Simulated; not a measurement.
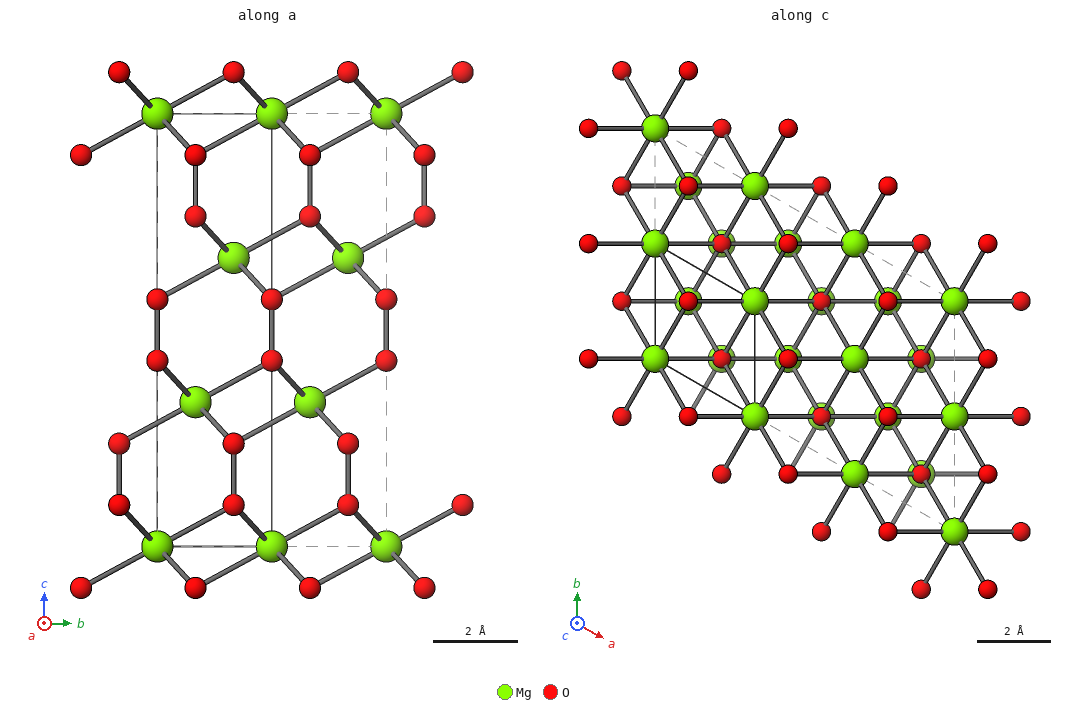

Ball-and-stick drawing of the structure, looking along the a axis and along the c axis. A block of 3×2×1 cells is shown, with one conventional unit cell in solid outline. Some atoms of the next cells are drawn as well.

MgO₂, space group R-3m (No. 166), a = 3.17 Å, b = 3.17 Å, c = 10.37 Å, α = 90.00°, β = 90.00°, γ = 120.00°.

Electronic-structure method: DFT PBEsol, scalar-relativistic, plane waves, PAW. Parameters: a cutoff energy of 420 eV, k-points about 0.20 Å⁻¹ apart, Gaussian smearing of 0.05 eV, no spin polarisation.

Question: What does the calculation say: metal or gapped?

Answer: A semiconductor at this level, with a gap of 2.48 eV on the k-mesh (the true edges may lie between mesh points, so the gap can be somewhat smaller).

Origin of the cell: a structure listed in the Materials Project. Cell shown after relaxation with DFT PBEsol, scalar-relativistic, plane waves, PAW.

Cost: the PBEsol cell relaxation behind this (3 atoms in its input) took 2.1 min of wall time on one thread of Intel Xeon 6975P-C (Granite Rapids), with a peak memory of 0.75 GiB. The host was shared, so the time is rough. The program was a development build.
